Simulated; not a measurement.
## Charge state 0 of V_O (site 1) in ZrO2 (P2_1/c)

Wanted: the geometry of V_O (site 1) at charge 0 in ZrO2 (P2_1/c), and the states that it brings. We take a cell of 96 host atoms with 1 O taken out.

Program: an electronic-structure code. Level of theory: plane-wave PAW DFT, r2SCAN; relaxation and single points of a defect supercell. Results are calculated unless marked as measured.

### Step 1. The structure

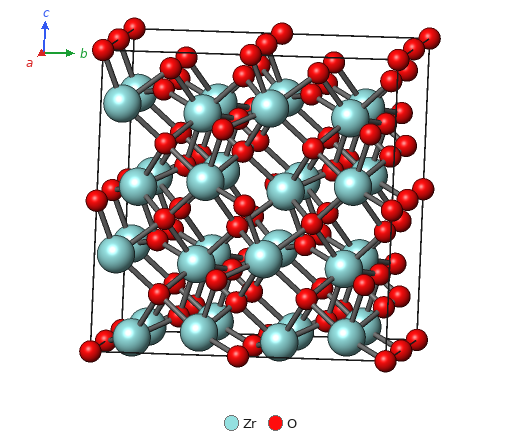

The starting structure, seen slightly off an axis (zirconium light teal, oxygen red). Bonds to atoms that aren't drawn are left out. Some periodic images of atoms are drawn too.

The cell holds 95 atoms: 32 Zr and 63 O. Its edges and angles: a = 10.304 Å, b = 10.454 Å, c = 10.658 Å, α = 90.0°, β = 99.4°, γ = 90.0°. It derives from ZrO2 (space group P2_1/c). Nearest the centre at fractional (0.465, 0.417, 0.578): Zr14 at 2.05 Å, Zr87 at 2.07 Å, Zr1 at 2.16 Å, O10 at 2.55 Å, O76 at 2.58 Å, O11 at 2.80 Å, O23 at 2.80 Å, O65 at 2.85 Å.

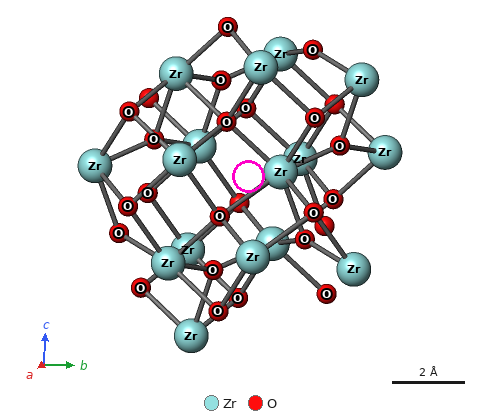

The atoms within 5 Å of the centre. A ring marks the centre wherever it is empty.

Screening for the image-charge correction: ε∞ = principal values (4.99, 5.46, 5.48), ε0 = principal values (17.55, 22.75, 24.92), computed on the host (DFPT, PBEsol, on the r2SCAN cell), and a cell off the functional's own equilibrium shifts the ionic part.

The cell's shortest repeat is 10.3 Å.

### Step 2. Relaxing the atoms, r2SCAN

Each atom starts 0.05 Å or so off its site in a random direction. Forces are taken at one point at (¼, ¼, ¼).

q0.relax/input.yaml reads:

```yaml
crystal:
  lattice:
    - [5.15224356, 0.0, 0.00176417]
    - [0.0, 5.22701853, 0.0]
    - [-0.87177064, 0.0, 5.25741753]
  atoms:
    - { symbol: Zr, position: [0.7238563, 0.95788826, 0.79024022] }
    - { symbol: Zr, position: [0.7238563, 0.54211174, 0.29024022] }
    - { symbol: Zr, position: [0.2761437, 0.45788826, 0.70975978] }
    - { symbol: Zr, position: [0.2761437, 0.04211174, 0.20975978] }
    - { symbol: O, position: [0.06920479, 0.16631108, 0.84402479] }
    - { symbol: O, position: [0.06920479, 0.33368892, 0.34402479] }
    - { symbol: O, position: [0.55039684, 0.25737204, 0.0220931] }
    - { symbol: O, position: [0.44960316, 0.75737204, 0.4779069] }
    - { symbol: O, position: [0.55039684, 0.24262796, 0.5220931] }
    - { symbol: O, position: [0.44960316, 0.74262796, 0.9779069] }
    - { symbol: O, position: [0.93079521, 0.66631108, 0.65597521] }
    - { symbol: O, position: [0.93079521, 0.83368892, 0.15597521] }
  supercell: [2, 2, 2]
  defects: [{ vacancy: 23 }]
basis:
  ecutwfc: 500
  xc_grid: 2
hamiltonian:
  xc: r2scan
  pseudopotentials: { kind: paw, paw: { folder: soft_1 } }
kpoints:
  mp_grid: { grid: [1, 1, 1], shift: [0.25, 0.25, 0.25] }
scf:
  occupations: { method: fixed }
  max_iter: 60
output:
  forces: true
  charged_corrections:
    epsilon: [[5.41, 0.0, 0.17], [0.0, 5.46, 0.0], [0.17, 0.0, 5.06]]
    static_epsilon: [[24.57, 0.0, 1.56], [0.0, 22.75, 0.0], [1.56, 0.0, 17.9]]
relax:
  f_tol: 0.02
  max_steps: 80
  random_displacement: { amplitude: 0.05, seed: 5256 }
checkpoint:
  write: "../q0.relax.run"
  compress: false
  write_wavefunctions: true
  write_every: 100000
```

Command:

```sh
$ dft run input.yaml --threads 8 --pin off --max-ram 15073MiB --backend cpu --events-out ev --progress --plain --runs-dir out
```

Numbers of over 12 decimals in the logs are rounded to 6 here.

Output:

```text
[... repeated set-up lines and file paths are left out, and long positions are rounded to six places ...]
Engine: dft, aarch64-unknown-linux-gnu
Pseudopotentials: kind: paw
Pseudopotential: Zr, paw, valence charge 12, recommended cutoff 500 eV (meta_gga), soft_1/Zr.paw
Pseudopotential: O, paw, valence charge 6, recommended cutoff 500 eV (meta_gga), soft_1/O.paw
Functional definition: r2SCAN
  parameter k0 = 0.174
  parameter k1 = 0.065
  parameter a1 = 4.9479
  exchange = r2scan_x(k0 = k0, k1 = k1, a1 = a1)
  correlation = r2scan_c
Crystal: 95 atoms, lattice volume = 1132.759 Å³
Basis set: ecut = 500 eV, 28759 PW (Γ), exchange–correlation on 160×160×160 points (8 copies of the dense FFT grid, shifted against one another)
Bands: 476, of which v1, the nominal top of the filled ones, is band 381 counted from 1 (380 counted from 0)
Symmetry: 1 space group operations
k-points: 1
Non-local potential: Zr, projectors of the file, l = 0: 3, l = 1: 2, l = 2: 2, l = 3: 1
Non-local potential: O, projectors of the file, l = 0: 2, l = 1: 2, l = 2: 1
PAW form: soft (Blöchl's): semilocal exchange-correlation on the pseudo side does not see the compensation charge
PAW frozen core: Zr, regenerated for the run's functional (the file was generated under x = pbe(κ = 0.804, μ = 0.219515), c = pbe(β = 0.066725))
PAW frozen core: O, regenerated for the run's functional (the file was generated under x = pbe(κ = 0.804, μ = 0.219515), c = pbe(β = 0.066725))
PAW one-centre angular grid: Zr, 590 points (default); XC on 160 Gauss nodes
PAW one-centre angular grid: O, 302 points (default); XC on 160 Gauss nodes
Initial density: superposition of atomic densities (chi_scale 0.1, normalization cell, long waves kept (reshape's long-wave potential 0.29 eV rms))
Initial wavefunctions: pseudopotential atomic-orbital guess
Functional: x = r2scan, c = r2scan; τ floored in thin density (d = 2e-4 eV/Å³)
SCF iter   1: F=—  HF=-170245.573734 eV  |F-HF|=—  |Δ(HF+E_count)|=         —  Δρ=6.10e-2  dr2=4.47e1  dr2_τ=8.19e0  ethr=3.10e-3  ⟨swp⟩=5.0  Hψ=1304  notcnv=0  defer=92
preconditioner: auto → Resta (q_TF=auto, 2.554 Å⁻¹)  ε∞=5.1  [insulator: Δε(μ)=1.548 eV  Ē_g=12.251 eV  n_scr=316 (ndim 8)  ℏωp=24.8 eV  f_vac=0.000  ε∞_Penn≈5.1]
SCF iter   2: F=—  HF=-170247.055759 eV  |F-HF|=—  |Δ(HF+E_count)|=    1.48e0  Δρ=3.56e-2  dr2=1.15e1  dr2_τ=1.23e0  ethr=3.10e-3  ⟨swp⟩=2.0  Hψ=768  notcnv=0  defer=90
SCF iter   3: F=—  HF=-170249.689382 eV  |F-HF|=—  |Δ(HF+E_count)|=    2.63e0  Δρ=1.34e-2  dr2=2.62e0  dr2_τ=2.08e-1  ethr=1.51e-3  ⟨swp⟩=4.0  Hψ=659  notcnv=0  defer=89
SCF iter   4: F=—  HF=-170249.547673 eV  |F-HF|=—  |Δ(HF+E_count)|=   1.42e-1  Δρ=3.43e-3  dr2=1.27e-1  dr2_τ=9.84e-3  ethr=3.44e-4  ⟨swp⟩=2.0  Hψ=767  notcnv=0  defer=90
SCF iter   5: F=—  HF=-170249.578570 eV  |F-HF|=—  |Δ(HF+E_count)|=   3.09e-2  Δρ=1.41e-3  dr2=2.02e-2  dr2_τ=2.31e-3  ethr=1.67e-5  ⟨swp⟩=3.0  Hψ=615  notcnv=0  defer=93
SCF iter   6: F=—  HF=-170249.577876 eV  |F-HF|=—  |Δ(HF+E_count)|=   6.94e-4  Δρ=6.20e-4  dr2=3.72e-3  dr2_τ=4.89e-4  ethr=2.65e-6  ⟨swp⟩=2.0  Hψ=643  notcnv=0  defer=93
SCF iter   7: F=—  HF=-170249.575751 eV  |F-HF|=—  |Δ(HF+E_count)|=   2.12e-3  Δρ=1.07e-4  dr2=1.50e-4  dr2_τ=2.20e-5  ethr=4.88e-7  ⟨swp⟩=2.0  Hψ=729  notcnv=0  defer=93
SCF iter   8: F=—  HF=-170249.575807 eV  |F-HF|=—  |Δ(HF+E_count)|=   5.59e-5  Δρ=4.31e-5  dr2=2.26e-5  dr2_τ=2.70e-6  ethr=1.97e-8  ⟨swp⟩=2.0  Hψ=746  notcnv=0  defer=93
SCF iter   9: F=-170249.575808 eV  HF=-170249.575811 eV  |F-HF|=2.66e-6  |Δ(HF+E_count)|=   3.80e-6  Δρ=2.17e-5  dr2=4.52e-6  dr2_τ=5.78e-7  ethr=1.31e-9  ⟨swp⟩=4.0  Hψ=1440  notcnv=0
SCF 1 converged in 9 iterations: F = -170249.575808 eV  dr2 = 4.52e-6
  greatest PAW one-centre occupation: 1.005 electrons in one spin orbital (limit 2), on the Zr atom at site 15 (counted from 0), in its partial waves of l = 0
relax step   1: F+E_penalty+E_count = -170249.57580797 eV  Δ(F+E_penalty+E_count) = +0.000e0 eV  max|allowed force component| = 1.785e0 eV/Å  Δτ_max = 0.0000 Å  (9 SCF iters, dr2 threshold 1.00e-5 eV, accepted)
[... the SCF cycles and remarks between the steps are left out from here to the last step ...]
relax step   2: F+E_penalty+E_count = -170250.88514463 eV  Δ(F+E_penalty+E_count) = -1.309e0 eV  max|allowed force component| = 1.027e0 eV/Å  Δτ_max = 0.1100 Å  (7 SCF iters, dr2 threshold 1.00e-4 eV, accepted)
relax step   3: F+E_penalty+E_count = -170251.72873451 eV  Δ(F+E_penalty+E_count) = -8.436e-1 eV  max|allowed force component| = 1.426e-1 eV/Å  Δτ_max = 0.0768 Å  (6 SCF iters, dr2 threshold 6.59e-5 eV, accepted)
relax step   4: F+E_penalty+E_count = -170251.74514811 eV  Δ(F+E_penalty+E_count) = -1.641e-2 eV  max|allowed force component| = 5.542e-2 eV/Å  Δτ_max = 0.0338 Å  (6 SCF iters, dr2 threshold 1.27e-6 eV, accepted)
relax step   5: F+E_penalty+E_count = -170251.74621261 eV  Δ(F+E_penalty+E_count) = -1.064e-3 eV  max|allowed force component| = 5.115e-2 eV/Å  Δτ_max = 0.0219 Å  (6 SCF iters, accepted)
relax step   6: F+E_penalty+E_count = -170251.74683092 eV  Δ(F+E_penalty+E_count) = -6.183e-4 eV  max|allowed force component| = 2.625e-2 eV/Å  Δτ_max = 0.0233 Å  (6 SCF iters, accepted)
SCF iter   1: F=—  HF=-170251.747887 eV  |F-HF|=—  |Δ(HF+E_count)|=         —  Δρ=2.17e-4  dr2=3.76e-4  dr2_τ=1.12e-2  ethr=4.54e-7  ⟨swp⟩=5.0  Hψ=1097  notcnv=0  defer=93
SCF iter   2: F=—  HF=-170251.748880 eV  |F-HF|=—  |Δ(HF+E_count)|=   9.93e-4  Δρ=1.21e-4  dr2=1.35e-4  dr2_τ=1.01e-5  ethr=4.94e-8  ⟨swp⟩=2.0  Hψ=889  notcnv=0  defer=93
SCF iter   3: F=—  HF=-170251.748863 eV  |F-HF|=—  |Δ(HF+E_count)|=   1.73e-5  Δρ=4.71e-5  dr2=1.54e-5  dr2_τ=3.77e-6  ethr=1.77e-8  ⟨swp⟩=2.0  Hψ=629  notcnv=0  defer=91
SCF iter   4: F=—  HF=-170251.747066 eV  |F-HF|=—  |Δ(HF+E_count)|=   1.80e-3  Δρ=1.96e-5  dr2=2.17e-6  dr2_τ=3.69e-7  ethr=2.03e-9  ⟨swp⟩=2.0  Hψ=638  notcnv=0  defer=91
SCF iter   5: F=—  HF=-170251.747067 eV  |F-HF|=—  |Δ(HF+E_count)|=   1.32e-6  Δρ=9.70e-6  dr2=6.17e-7  dr2_τ=6.65e-8  ethr=2.85e-10  ⟨swp⟩=2.0  Hψ=606  notcnv=0  defer=91
SCF iter   6: F=-170251.747068 eV  HF=-170251.747068 eV  |F-HF|=4.89e-9  |Δ(HF+E_count)|=   3.92e-7  Δρ=1.34e-6  dr2=1.35e-8  dr2_τ=1.43e-9  ethr=1.31e-11  ⟨swp⟩=3.0  Hψ=1885  notcnv=0
SCF 7 converged in 6 iterations: F = -170251.747068 eV  dr2 = 1.35e-8
relax step   7: F+E_penalty+E_count = -170251.74706769 eV  Δ(F+E_penalty+E_count) = -2.368e-4 eV  max|allowed force component| = 1.004e-2 eV/Å  Δτ_max = 0.0120 Å  (6 SCF iters, accepted)
NSCF: frozen V_eff on 1 k-points
the band table was solved once a step of the walk had ended and its energy, with any forces and stress, was formed, with the checks that follow a solve (2011 applications of the Hamiltonian). They found nothing against the state; [...]
iter 1 solved again at ethr=1.77e-12 eV; its pass at ethr=3.10e-3 eV (dr2=1.35e-8 eV) is discarded
SCF iter   1: F=—  HF=-170251.747068 eV  |F-HF|=—  |Δ(HF+E_count)|=         —  Δρ=1.34e-6  dr2=1.35e-8  dr2_τ=1.43e-9  ethr=1.77e-12  ⟨swp⟩=2.0  Hψ=1686  notcnv=0
SCF iter   2: F=-170251.747068 eV  HF=-170251.747068 eV  |F-HF|=3.09e-9  |Δ(HF+E_count)|=   4.54e-9  Δρ=7.45e-7  dr2=4.88e-9  dr2_τ=4.54e-10  ethr=1.77e-12  ⟨swp⟩=3.0  Hψ=980  notcnv=0
SCF 8 converged in 2 iterations: F = -170251.747068 eV  dr2 = 4.88e-9
NSCF: frozen V_eff on 1 k-points
the band table was solved once a step of the walk had ended and its energy, with any forces and stress, was formed, with the checks that follow a solve (1345 applications of the Hamiltonian). They found nothing against the state; [...]
SCF converged after 2 iterations
Free energy (F): -170251.747068 eV
Harris-Foulkes:  -170251.747068 eV  (|F-HF|=3.09e-9)
Internal energy: -170251.747068 eV  (E = F + TS)
E sigma→0 (E₀):  -170251.747068 eV
Fermi energy:    12.961003 eV
--- Per-component energies (eV) ---
  E_band       = -3711.117498
  E_kinetic    = 20863.842542
  E_local      = -40088.865169  (includes V_loc(G=0)·N_el)
  E_nonlocal   = 5546.418275
  E_hartree    = 14022.593496
  E_xc         = -9312.684306
  E_vxc        = -13007.821778  (∫ρ·V_xc dr)
  E_paw        = -105754.481696  (= ΣΔE_a)
  E_vpaw       = -5864.398370  (= ΣTr[D̂ρ^β])
  E_aug_tail   = 0.016758  (compensation charges beyond the density's cutoff)
  E_vtau       = 794.504141  (kinetic-family band-sum trace: ∫τ·v_τ [+ j·A + Jᵃ·Aᵃ] dr)
  E_ewald      = -55521.302937
  E_core_change = -7.284029  (= ΣΔE_core)
  E_smearing   = -0.000000  (= −TS)
  E_closure    = 0.000000  (closes the sum)
  Σ components = -170251.747068   (vs F -170251.747068, Δ=0.00e0)
--- Forces (eV/Å), atoms counted from 1 ---
  atom   1  Zr    -0.00136216    -0.00324051     0.00004562
  atom   2  Zr    -0.00195559    -0.00033516     0.00291695
  [... 7 atoms left out ...]
  atom  10  O     -0.00585155     0.00057400    -0.00199938
  atom  11  O      0.00180656    -0.00341959    -0.00842732
  [... 2 atoms left out ...]
  atom  14  Zr     0.00106313     0.00657703     0.00140970
  [... 8 atoms left out ...]
  atom  23  O     -0.00036508    -0.00432182     0.01007399
  [... 41 atoms left out ...]
  atom  65  O      0.00207727    -0.00371832    -0.00141817
  [... 1 atom left out ...]
  atom  67  O      0.00601033    -0.00169514    -0.00230801
  [... 8 atoms left out ...]
  atom  76  O      0.00319812     0.00845419    -0.00319549
  [... 10 atoms left out ...]
  atom  87  Zr     0.00201886    -0.00048576    -0.00435599
  [... 1 atom left out ...]
  atom  89  O     -0.00147431     0.00247057     0.00108530
  [... 6 atoms left out ...]
  max |Σ_I F_I| component: 1.35e-3 eV/Å
--- Band table (eV) ---
  k-point 0: bands = ["-39.0833", "-39.0763", "-39.0707", "-39.0648", [... 468 left out ...] "17.3493", "17.3677", "17.3876", "17.4200"]
--- Relaxed structure (7 steps of the walk, 7 accepted, 0 SCFs on fresh bases) ---
  F+E_penalty+E_count = -170251.74706769 eV   max|allowed force component| = 1.004e-2 eV/Å
  atoms:
    - { symbol: Zr, position: [0.362258, 0.479452, 0.393298] }
    - { symbol: Zr, position: [0.360936, 0.270781, 0.144236] }
    [... 7 atoms left out ...]
    - { symbol: O, position: [0.232551, 0.370788, 0.489643] }
    - { symbol: O, position: [0.464652, 0.333008, 0.328577] }
    [... 2 atoms left out ...]
    - { symbol: Zr, position: [0.363074, 0.274012, 0.641617] }
    [... 8 atoms left out ...]
    - { symbol: O, position: [0.468043, 0.339435, 0.819773] }
    [... 41 atoms left out ...]
    - { symbol: O, position: [0.535303, 0.170579, 0.667634] }
    [... 1 atom left out ...]
    - { symbol: O, position: [0.724049, 0.378119, 0.737633] }
    [... 8 atoms left out ...]
    - { symbol: O, position: [0.534381, 0.580039, 0.425634] }
    [... 10 atoms left out ...]
    - { symbol: Zr, position: [0.637236, 0.520030, 0.604629] }
    [... 1 atom left out ...]
    - { symbol: O, position: [0.531732, 0.661999, 0.673424] }
    [... 6 atoms left out ...]
```

It took 4 min on 8 threads of Arm Neoverse V1, shared host; peak memory 4.2 GiB; 29 min of CPU time.

The steps of the relaxation:

```
step  energy less that of the first step (eV)  largest force component (eV/Å)
   1                                   0.0000                          1.7847
   2                                  -1.3093                          1.0270
   3                                  -2.1529                          0.1426
   4                                  -2.1693                          0.0554
   5                                  -2.1704                          0.0512
   6                                  -2.1710                          0.0262
   7                                  -2.1713                          0.0100
```

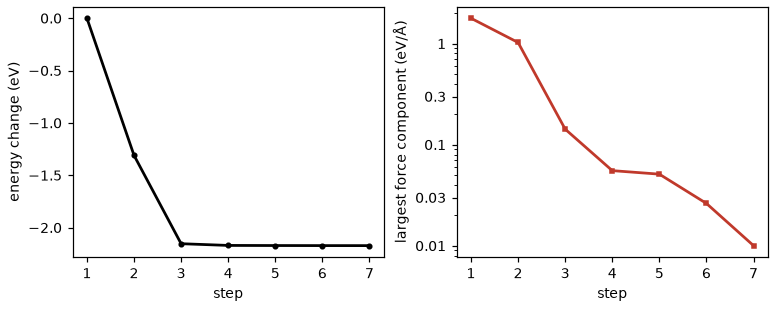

Energy and largest force along the relaxation.

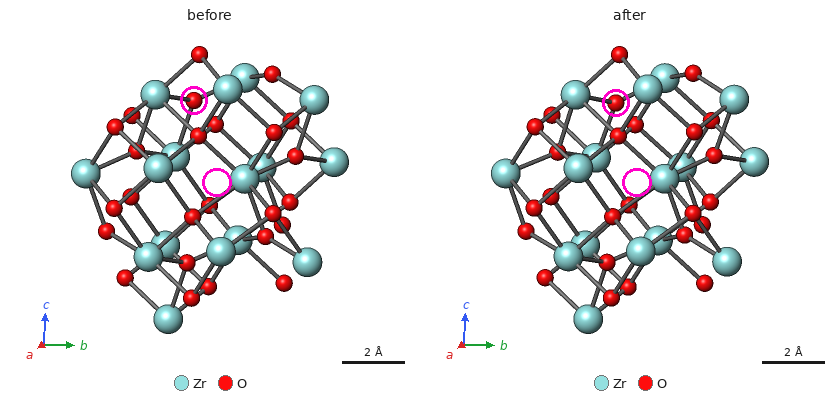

Before and after: the atoms that start within 5 Å of the centre. O23, which moves most, is ringed if it is among them. A ring with no atom in it marks the empty centre.

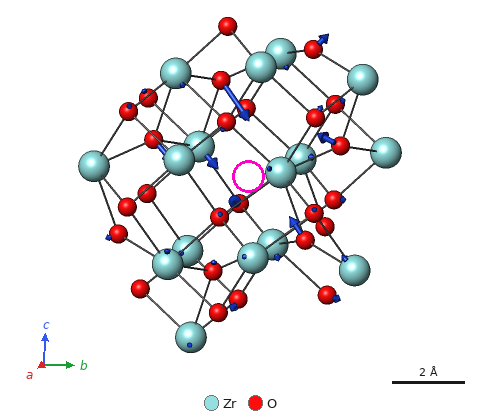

Displacements in the relaxation from the typed sites near the centre, exaggerated, the mean shift taken out; the longest in the cell stands for 0.11 Å. A ring marks the centre wherever it is empty.

The atoms that moved most (Å, from the sites as typed, ahead of the random displacement, the mean shift of all atoms taken out):

```
atom      dx      dy      dz  length
 O23   0.045   0.067  -0.082   0.115
 O10   0.082  -0.004   0.012   0.083
 O65   0.018   0.041  -0.041   0.061
 O89  -0.029  -0.049   0.020   0.060
 O76  -0.005  -0.031   0.043   0.053
Zr14   0.021   0.033  -0.032   0.050
 O77  -0.020  -0.031   0.031   0.048
 O12   0.012  -0.028  -0.024   0.038
```

The largest force component ends at 0.0100 eV/Å, within the tolerance of 0.02 eV/Å. The energy fell by 2.17 eV, counted from the randomly displaced start.

The atoms nearest to the centre after the run:

```
atom  distance (Å)
Zr14         2.009
Zr87         2.053
 Zr1         2.179
 O10         2.477
 O76         2.536
 O23         2.697
 O11         2.798
 O65         2.799
 O89         2.801
```

(Part 1 of 2 ends here.)

[Logs are printed without paths, hosts, clocks, repeated set-up lines and the standing remarks that a program may print on its own settings, such as how far it seeks lower states.]

[Hosts, paths, dates, database ids (printed as entryN), source tags and the programs' standing remarks are cut or masked in the printed files.]

[A defect's name tells the site on which it was built; relaxed atoms can leave that site.]

[For some hosts the program warned that the k-mesh of the response run may be too coarse for force constants and the static dielectric constant; such warnings are not shown here.]
